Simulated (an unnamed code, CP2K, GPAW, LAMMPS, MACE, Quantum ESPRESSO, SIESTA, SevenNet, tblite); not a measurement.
# CP2K runs on glassy 52SiO2-24B2O3-12Na2O-12CaO (mol %) (84 atoms)

How do the settings of CP2K change the result for glassy 52SiO2-24B2O3-12Na2O-12CaO (mol %) (84 atoms)? A plane-wave run serves as the yardstick.

Program: CP2K 2026.2. Level of theory: the method is named at each step. Results are calculated unless marked as measured.

### 1. Set-up

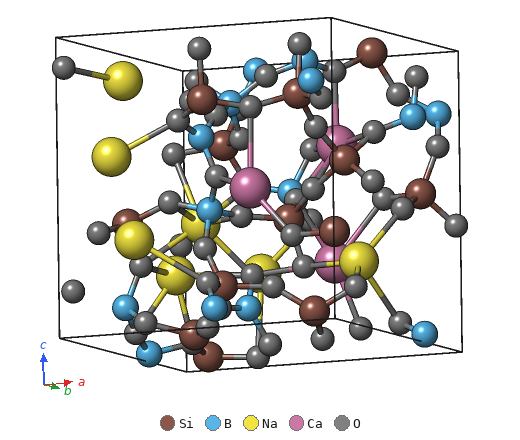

The cell as given, from a free direction (silicon brown, boron blue, sodium yellow, calcium pink, oxygen grey). Bonds to atoms that aren't drawn are left out. Some periodic images of atoms are drawn too.

The cell holds 84 atoms: 13 Si, 12 B, 6 Na, 3 Ca and 50 O. Cell: a = 9.907 Å, b = 9.907 Å, c = 9.907 Å, α = 90.0°, β = 90.0°, γ = 90.0°. 84 atoms (13 Si, 12 B, 6 Na, 3 Ca, 50 O) placed at random at 2.3 g/cm³, melted at 3000 K for 20 ps at fixed volume with the Buckingham and Coulomb pair potential of Guillot and Sator (Geochim. Cosmochim. Acta 71, 1249 (2007)) with the boron terms of Wang et al. (J. Non-Cryst. Solids 498, 294 (2018)). Quenched from 3000 K to 300 K at 50 K/ps and fixed volume, held 10 ps at zero pressure.

The yardstick, on the same geometry:

| Item | Value |
| --- | --- |
| method | Kohn-Sham DFT, PBE, PAW, plane waves (unnamed code); cutoff 420 eV, Γ point, fermi-dirac smearing of 0.05 eV; PAW set soft_2 |
| r.m.s. force component | 1.154 eV/Å |
| longest force | 5.225 eV/Å |
| pressure | 1.028 GPa |
| gap (highest filled to lowest empty level) | 3.286 eV |
| SCF cycles | 9 |
| time | 10 s on 4 threads of Arm Neoverse V2, shared host |
| CPU time | 39 s |

### 2. PBE, DZVP-MOLOPT-SR, 1200/50 Ry, OT DIIS

Method: Kohn-Sham DFT, PBE, GTH-PBE pseudopotentials, Gaussian and plane waves, DZVP-MOLOPT-SR-GTH, orbital transformation.

The input, input.inp:

```
&GLOBAL
  PROJECT cell
  RUN_TYPE ENERGY_FORCE
  PRINT_LEVEL LOW
&END GLOBAL
&FORCE_EVAL
  METHOD QS
  STRESS_TENSOR ANALYTICAL
  &DFT
    BASIS_SET_FILE_NAME BASIS_MOLOPT
    POTENTIAL_FILE_NAME GTH_POTENTIALS
    &MGRID
      CUTOFF 1200
      REL_CUTOFF 50
      NGRIDS 5
    &END MGRID
    &QS
      EPS_DEFAULT 1.0E-12
    &END QS
    &SCF
      SCF_GUESS ATOMIC
      EPS_SCF 1.0E-06
      MAX_SCF 30
      &OT
        MINIMIZER DIIS
        PRECONDITIONER FULL_ALL
        ENERGY_GAP 0.001
      &END OT
      &OUTER_SCF
        EPS_SCF 1.0E-06
        MAX_SCF 8
      &END OUTER_SCF
      &PRINT
        &RESTART OFF
        &END RESTART
      &END PRINT
    &END SCF
    &XC
      &XC_FUNCTIONAL PBE
      &END XC_FUNCTIONAL
    &END XC
    &PRINT
      &MULLIKEN ON
      &END MULLIKEN
      &HIRSHFELD ON
        SHAPE_FUNCTION DENSITY
      &END HIRSHFELD
      &MO_CUBES
        NHOMO 1
        NLUMO 4
        WRITE_CUBE F
      &END MO_CUBES
    &END PRINT
  &END DFT
  &SUBSYS
    &CELL
      A 9.90728 0.00000 0.00000
      B 0.00000 9.90728 0.00000
      C 0.00000 0.00000 9.90728
    &END CELL
    &COORD
      SCALED
      Si 0.91329 0.87729 0.51821
      Si 0.28364 0.44892 0.04252
      Si 0.76891 0.23315 0.78976
      Si 0.75657 0.84944 0.99369
      Si 0.96153 0.08840 0.30166
      Si 0.07985 0.37522 0.41590
      Si 0.26438 0.74086 0.70648
      Si 0.50762 0.04598 0.76513
      Si 0.55634 0.61140 0.42771
      Si 0.09841 0.95956 0.03928
      Si 0.47332 0.26262 0.17180
      Si 0.76253 0.35579 0.08013
      Si 0.82033 0.48194 0.59258
      B 0.92469 0.99906 0.79628
      B 0.32385 0.87648 0.96484
      B 0.39878 0.27154 0.67206
      B 0.44658 0.86705 0.55340
      B 0.63386 0.58640 0.94594
      B 0.03174 0.45467 0.15026
      B 0.55430 0.02056 0.06585
      B 0.35999 0.71004 0.15603
      B 0.99883 0.70910 0.02712
      B 0.37898 0.37256 0.44198
      B 0.39136 0.52116 0.81322
      B 0.98855 0.66030 0.74491
      Na 0.17334 0.05206 0.59746
      Na 0.12968 0.24504 0.87411
      Na 0.09602 0.71436 0.28266
      Na 0.22364 0.63931 0.43682
      Na 0.82480 0.57636 0.26565
      Na 0.27451 0.00288 0.30895
      Ca 0.59630 0.88522 0.31065
      Ca 0.63776 0.13385 0.47312
      Ca 0.67527 0.74001 0.67892
      O 0.34435 0.77851 0.27401
      O 0.68113 0.53276 0.51128
      O 0.37672 0.13781 0.71420
      O 0.91708 0.72459 0.45153
      O 0.39001 0.30809 0.30752
      O 0.44616 0.28602 0.54026
      O 0.96044 0.91389 0.67589
      O 0.51904 0.74997 0.50895
      O 0.40130 0.78763 0.04133
      O 0.72486 0.49871 0.00599
      O 0.87745 0.78092 0.08057
      O 0.26786 0.52506 0.89477
      O 0.11027 0.67996 0.67943
      O 0.62847 0.32308 0.16727
      O 0.50788 0.02778 0.93218
      O 0.37881 0.62417 0.70798
      O 0.40306 0.38061 0.75954
      O 0.89617 0.14026 0.75649
      O 0.43100 0.50768 0.43501
      O 0.95074 0.41953 0.50606
      O 0.31895 0.57565 0.14361
      O 0.51011 0.89980 0.69336
[... 24 atom lines left out ...]
      O 0.63788 0.14251 0.74242
      O 0.04746 0.21678 0.37056
      O 0.59362 0.64357 0.27115
      O 0.01084 0.57991 0.08135
    &END COORD
    &KIND Si
      BASIS_SET DZVP-MOLOPT-SR-GTH-q4
      POTENTIAL GTH-PBE-q4
    &END KIND
    &KIND B
      BASIS_SET DZVP-MOLOPT-SR-GTH-q3
      POTENTIAL GTH-PBE-q3
    &END KIND
    &KIND Na
      BASIS_SET DZVP-MOLOPT-SR-GTH-q9
      POTENTIAL GTH-PBE-q9
    &END KIND
    &KIND Ca
      BASIS_SET DZVP-MOLOPT-SR-GTH-q10
      POTENTIAL GTH-PBE-q10
    &END KIND
    &KIND O
      BASIS_SET DZVP-MOLOPT-SR-GTH-q6
      POTENTIAL GTH-PBE-q6
    &END KIND
  &END SUBSYS
  &PRINT
    &FORCES ON
    &END FORCES
    &STRESS_TENSOR ON
    &END STRESS_TENSOR
  &END PRINT
&END FORCE_EVAL
```

On the command line:

```bash
$ OMP_NUM_THREADS=2 cp2k.psmp -i input.inp > output.txt
```

Numbers of over 12 decimals in the logs are rounded to 6 here.

The program printed:

```text
CP2K| version string:                                       CP2K version 2026.2
 CP2K| Input file name                                                 input.inp
 GLOBAL| Basis set file name                                        BASIS_MOLOPT
 GLOBAL| Potential file name                                      GTH_POTENTIALS
 GLOBAL| Run type                                                   ENERGY_FORCE
 GLOBAL| Total number of message passing processes                             1
 GLOBAL| Number of threads for this process                                    2
 TOTAL NUMBERS AND MAXIMUM NUMBERS
  Total number of            - Atomic kinds:                                   5
                             - Atoms:                                         84
                             - Shell sets:                                    84
                             - Shells:                                       423
                             - Primitive Cartesian functions:                410
                             - Cartesian basis functions:                   1149
                             - Spherical basis functions:                   1071
  Maximum angular momentum of- Orbital basis functions:                        2
                             - Local part of the GTH pseudopotential:          2
                             - Non-local part of the GTH pseudopotential:      3
 SCF PARAMETERS         Density guess:                                    ATOMIC
                        max_scf:                                              30
                        eps_scf:                                        1.00E-06
                        Outer loop SCF in use
                        eps_scf                                         1.00E-06
                        max_scf                                                8
 Extrapolation method: initial_guess
 Number of electrons:                                                        472
[... lines left out ...]
  Step     Update method      Convergence         Total energy    Change
[... lines left out ...]
  Total energy:                                             -1287.684831
[... lines left out ...]
  Preconditioner : FULL_ALL            : diagonalization, state selective
  Precond_solver : DEFAULT
  stepsize       :    0.15000000                  energy_gap     :    0.00100000
  eps_taylor     :   0.10000E-15                  max_taylor     :             4
  ----------------------------------- OT ---------------------------------------
  Step     Update method      Convergence         Total energy    Change
[...]
5 OT DIIS     0.15E+00     0.00000105     -1287.6858754300 -8.75E-08
     6 OT DIIS     0.15E+00     0.00000031     -1287.6858754405 -1.05E-08
  *** SCF run converged in     6 steps ***
  Electronic density on regular grids:       -472.0000000000        0.0000000000
  Core density on regular grids:              471.9999999997       -0.0000000003
  Total charge density on r-space grids:       -0.0000000003
  Total charge density g-space grids:          -0.0000000003
  Overlap energy of the core charge distribution:               1.0661e-05
  Self energy of the core charge distribution:              -3261.029455
  Core Hamiltonian energy:                                    913.759530
  Hartree energy:                                            1327.025714
  Exchange-correlation energy:                               -267.441676
  Total energy:                                             -1287.685875
  outer SCF iter =    2 RMS gradient =   0.31E-06 energy =      -1287.6858754405
  outer SCF loop converged in   2 iterations or   36 steps
 !-----------------------------------------------------------------------------!
                     Mulliken Population Analysis
 #  Atom  Element  Kind  Atomic population                           Net charge
       1     Si       1          3.375712                              0.624288
       2     Si       1          3.248139                              0.751861
       3     Si       1          3.205151                              0.794849
[...]
83     O        5          6.651336                             -0.651336
      84     O        5          6.257817                             -0.257817
 # Total charge                            472.000000                 -0.000000
 !-----------------------------------------------------------------------------!
 !-----------------------------------------------------------------------------!
                           Hirshfeld Charges
  #Atom  Element  Kind  Ref Charge     Population                    Net charge
      1       Si     1       4.000          3.589                         0.411
      2       Si     1       4.000          3.500                         0.500
      3       Si     1       4.000          3.453                         0.547
[...]
83       O      5       6.000          6.383                        -0.383
     84       O      5       6.000          6.255                        -0.255
  Total Charge                                                           -0.000
 !-----------------------------------------------------------------------------!
  Eigenvalues of the occupied subspace spin            1
      -1.78638336     -1.78326731     -1.76951945     -1.76660555
      -1.75727048     -1.72836852     -1.36129188     -1.35761294
      -1.34440375     -0.76769994     -0.76545119     -0.76362411
[...]
0.12770989      0.13178412      0.13590860      0.14021359
 Fermi Energy [eV] :    3.815406
  Using OT eigensolver for additional unoccupied orbitals spin            1
  Lowest Eigenvalues of the unoccupied subspace spin            1
 WARNING : did not converge in ot_eigensolver
 number of iterations          299  exceeded maximum
 current gradient / target gradient   3.5636491242505552E-005  /    1.0000000000000001E-005
       0.25871183      0.29445232      0.29664676      0.30725186
 HOMO - LUMO gap [eV] :    3.224501
 ENERGY| Total FORCE_EVAL ( QS ) energy [hartree]          -1287.685875
 FORCES| Atomic forces [hartree/bohr]
 FORCES|   Atom     x               y               z               |f|
 FORCES|      1 -2.01066177E-02 -4.23193969E-02  2.19149930E-03   4.69042652E-02
 FORCES|      2 -3.55605706E-02  5.88305137E-02  1.21612069E-03   6.87536361E-02
 FORCES|      3  3.38521880E-03 -4.38062586E-02  4.12264259E-02   6.02500306E-02
[...]
FORCES|     83  2.23160629E-02  1.33947865E-02  3.39010908E-02   4.27400389E-02
 FORCES|     84 -1.65671717E-03 -1.19182387E-02  2.95399211E-02   3.18966466E-02
 FORCES| Sum    -8.90545484E-03 -5.53951018E-03 -2.93768467E-04
 FORCES| Total atomic force                                       1.04918825E-02
 STRESS| Analytical stress tensor [bar]
 STRESS|                        x                   y                   z
 STRESS|      x        8.39329077634E+03  -8.84630260421E+03  -9.69950942818E+03
 STRESS|      y       -8.84630260421E+03   1.95922046632E+04  -1.58231076345E+04
 STRESS|      z       -9.69950942818E+03  -1.58231076345E+04   2.40831741821E+04
 STRESS| 1/3 Trace                                             1.73562232072E+04
```

Banners, paths, timers and routine set-up lines are dropped from the logs unmarked, and long logs keep their key lines alone; longer cuts are marked.

The solver for the empty levels stopped short of its threshold, so the gap is rough.

Numbers from this run, and their distance from the reference:

```yaml
r_m_s_force_component: 1.211 eV/Å
r_m_s_difference_of_force_components: 118.4 meV/Å
longest_difference_of_force_vectors: 453.6 meV/Å
force_difference_over_r_m_s_force: 10.26 %
slope_of_forces_against_the_reference_s: 1.046
correlation_of_force_components: 0.9962
spacing_of_highest_filled_and_lowest_empty_level: 3.224 eV
gap_difference: -0.0613 eV
pressure: 1.736 GPa
pressure_difference: 0.7076 GPa
```

Length of the force difference by element (eV/Å):

```
element  atoms  mean  most
      B     12  0.15  0.28
     Ca      3  0.19  0.25
     Na      6  0.28  0.37
      O     50  0.18  0.36
     Si     13  0.20  0.45
```

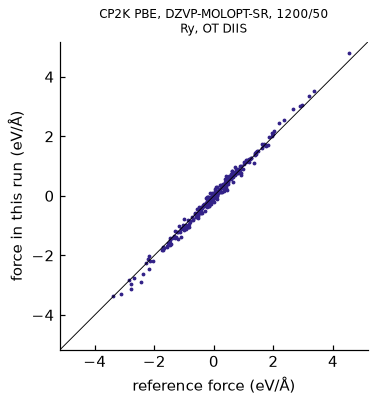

Force components against those of the reference; the line marks equality.

A closer look about Na26, picked at random: 9 atoms, nearest first, numbered in the order of the input, with positions taken from that point.

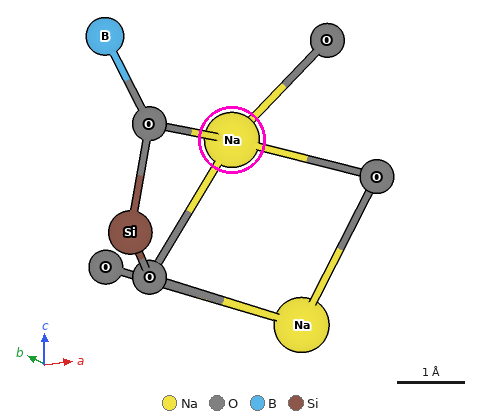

The atoms of the table, within 3.2 Å (arrows a, b, c point along x, y, z); some may hide others; the central atom is ringed.

```
atom      x      y      z  distance (Å)  bonds  Hirshfeld charge (e)     Fx     Fy  Fz (eV/Å)
Na26   0.00   0.00   0.00          0.00      4                  0.39  -0.23  -0.59       0.04
 O37   2.01   0.85   1.16          2.47      3                 -0.24  -0.62  -0.52       0.66
 O65   1.35  -2.18  -0.18          2.57      4                 -0.25  -2.46   0.55      -1.12
 O80  -1.75  -0.78  -1.78          2.62      3                 -0.28   2.91   0.87      -1.22
 O41  -2.11  -1.37   0.78          2.63      3                 -0.27   1.19   0.14      -0.39
 O82  -1.25   1.63  -2.25          3.04      2                 -0.29   0.72   0.10       0.08
Na31   1.00  -0.49  -2.86          3.07      5                  0.36   0.21   0.10      -0.03
 B14  -2.46  -0.53   1.97          3.20      4                  0.23  -0.88  -1.01      -0.04
 Si1  -2.58  -1.73  -0.79          3.20      4                  0.41  -1.03  -2.18       0.11
```

Forces lie 10 % from the reference's.

The forces add up to 0.54 eV/Å instead of zero, usually a sign of too coarse a grid.

### 3. PBE, DZVP-MOLOPT-SR, 1200/50 Ry, SIGN filter 1e-07, SCF 1e-07

Method: Kohn-Sham DFT, PBE, GTH-PBE pseudopotentials, Gaussian and plane waves, DZVP-MOLOPT-SR-GTH, linear-scaling purification of the density matrix.

The input, input.inp:

```
&GLOBAL
  PROJECT cell
  RUN_TYPE ENERGY_FORCE
  PRINT_LEVEL LOW
&END GLOBAL
&FORCE_EVAL
  METHOD QS
  STRESS_TENSOR ANALYTICAL
  &DFT
    BASIS_SET_FILE_NAME BASIS_MOLOPT
    POTENTIAL_FILE_NAME GTH_POTENTIALS
    &MGRID
      CUTOFF 1200
      REL_CUTOFF 50
      NGRIDS 5
    &END MGRID
    &QS
      EPS_DEFAULT 1.0E-10
      LS_SCF T
    &END QS
    &LS_SCF
      PURIFICATION_METHOD SIGN
      EPS_FILTER 1.0E-07
      EPS_SCF 1.0E-07
      MAX_SCF 60
      S_PRECONDITIONER ATOMIC
      MIXING_FRACTION 0.45
      REPORT_ALL_SPARSITIES F
    &END LS_SCF
    &XC
      &XC_FUNCTIONAL PBE
      &END XC_FUNCTIONAL
    &END XC
    &PRINT
      &MULLIKEN ON
      &END MULLIKEN
    &END PRINT
  &END DFT
  &SUBSYS
    &CELL
      A 9.90728 0.00000 0.00000
      B 0.00000 9.90728 0.00000
      C 0.00000 0.00000 9.90728
    &END CELL
    &COORD
      Si 9.04822 8.69156 5.13405
      Si 2.81010 4.44758 0.42126
      Si 7.61781 2.30988 7.82437
      Si 7.49555 8.41564 9.84477
      Si 9.52615 0.87580 2.98863
      Si 0.79110 3.71741 4.12044
      Si 2.61929 7.33991 6.99930
      Si 5.02913 0.45554 7.58036
      Si 5.51182 6.05731 4.23744
      Si 0.97498 9.50663 0.38916
      Si 4.68931 2.60185 1.70207
      Si 7.55460 3.52491 0.79387
      Si 8.12724 4.77471 5.87086
      B 9.16116 9.89797 7.88897
      B 3.20847 8.68353 9.55894
      B 3.95083 2.69022 6.65829
      B 4.42439 8.59011 5.48269
      B 6.27983 5.80963 9.37169
      B 0.31446 4.50454 1.48867
      B 5.49161 0.20369 0.65239
[... 60 atom lines left out ...]
      O 6.31966 1.41189 7.35536
      O 0.47020 2.14770 3.67124
      O 5.88116 6.37603 2.68636
      O 0.10739 5.74533 0.80596
    &END COORD
    &KIND Si
      BASIS_SET DZVP-MOLOPT-SR-GTH-q4
      POTENTIAL GTH-PBE-q4
    &END KIND
    &KIND B
      BASIS_SET DZVP-MOLOPT-SR-GTH-q3
      POTENTIAL GTH-PBE-q3
    &END KIND
    &KIND Na
      BASIS_SET DZVP-MOLOPT-SR-GTH-q9
      POTENTIAL GTH-PBE-q9
    &END KIND
    &KIND Ca
      BASIS_SET DZVP-MOLOPT-SR-GTH-q10
      POTENTIAL GTH-PBE-q10
    &END KIND
    &KIND O
      BASIS_SET DZVP-MOLOPT-SR-GTH-q6
      POTENTIAL GTH-PBE-q6
    &END KIND
  &END SUBSYS
  &PRINT
    &FORCES ON
    &END FORCES
    &STRESS_TENSOR ON
    &END STRESS_TENSOR
  &END PRINT
&END FORCE_EVAL
```

The program printed:

```text
CP2K| version string:                                       CP2K version 2026.2
 CP2K| Input file name                                                 input.inp
 GLOBAL| Basis set file name                                        BASIS_MOLOPT
 GLOBAL| Potential file name                                      GTH_POTENTIALS
 GLOBAL| Run type                                                   ENERGY_FORCE
 GLOBAL| Total number of message passing processes                             1
 GLOBAL| Number of threads for this process                                    2
 TOTAL NUMBERS AND MAXIMUM NUMBERS
  Total number of            - Atomic kinds:                                   5
                             - Atoms:                                         84
[... lines left out ...]
 Re-scaling the density matrix to get the right number of electrons
[... lines left out ...]
 Density matrix:  iter, mu, trace error:  1  -0.100000000   -76.999999825
 Density matrix:  iter, mu, trace error:  2  -0.090000000   -66.999999994
 Density matrix:  iter, mu, trace error:  3  -0.070000000   -51.999999969
[... lines left out ...]
 Density matrix:  iter, mu, trace error:  1   0.200000000     0.000000490
[... lines left out ...]
 Density matrix:  iter, mu, trace error:  1   0.200000000     0.000000019
[... lines left out ...]
 SCF run converged in    12 steps.
 !-----------------------------------------------------------------------------!
                     Mulliken Population Analysis
 #  Atom  Element  Kind  Atomic population                           Net charge
       1     Si       1          3.378082                              0.621918
       2     Si       1          3.247962                              0.752038
       3     Si       1          3.205032                              0.794968
[...]
83     O        5          6.645523                             -0.645523
      84     O        5          6.257748                             -0.257748
 # Total charge                            472.000003                 -0.000003
 !-----------------------------------------------------------------------------!
 ENERGY| Total FORCE_EVAL ( QS ) energy [hartree]          -1287.685832
 FORCES| Atomic forces [hartree/bohr]
 FORCES|   Atom     x               y               z               |f|
 FORCES|      1 -2.00398327E-02 -4.46522228E-02  1.18227482E-03   4.89572637E-02
 FORCES|      2 -3.54898180E-02  5.89435164E-02  1.26858983E-03   6.88147849E-02
 FORCES|      3  3.33399778E-03 -4.36924508E-02  4.13594865E-02   6.02557293E-02
[...]
FORCES|     83  2.20860046E-02  1.32623282E-02  3.49047058E-02   4.33822479E-02
 FORCES|     84 -1.62941983E-03 -1.19119591E-02  2.95165339E-02   3.18712340E-02
 FORCES| Sum    -8.90603712E-03 -5.54014565E-03 -2.89490450E-04
 FORCES| Total atomic force                                       1.04925934E-02
 STRESS| Analytical stress tensor [bar]
 STRESS|                        x                   y                   z
 STRESS|      x        8.48819975251E+03  -8.87374574772E+03  -9.65448833462E+03
 STRESS|      y       -8.87374574772E+03   1.96919607059E+04  -1.58341135871E+04
 STRESS|      z       -9.65448833462E+03  -1.58341135871E+04   2.41839331987E+04
 STRESS| 1/3 Trace                                             1.74546978857E+04
```

Numbers from this run, and their distance from the reference:

```yaml
r_m_s_force_component: 1.215 eV/Å
r_m_s_difference_of_force_components: 122.9 meV/Å
longest_difference_of_force_vectors: 530.4 meV/Å
force_difference_over_r_m_s_force: 10.65 %
slope_of_forces_against_the_reference_s: 1.049
correlation_of_force_components: 0.996
pressure: 1.746 GPa
pressure_difference: 0.7175 GPa
energy_less_the_same_level_run_s: 0.0139 meV/atom
r_m_s_force_difference_from_the_same_level_run: 14.21 meV/Å
```

Against the first run (10 %), the force difference from the reference is 11 % (12 SCF steps against 36): another solver or mixer reaches the same state.

The forces add up to 0.54 eV/Å instead of zero, usually a sign of too coarse a grid.

[end of part 1 of 2]

[Also dropped from logs without a mark: logging warnings of Python, and SIESTA's first energy breakdown and zero terms.]

[Logs are printed without paths, hosts, clocks, repeated set-up lines and the standing remarks that a program may print on its own settings, such as how far it seeks lower states.]

[Hosts, paths, dates, database ids (printed as entryN), source tags and the programs' standing remarks are cut or masked in the printed files.]

[This study's Quantum ESPRESSO runs used version 7.5.]
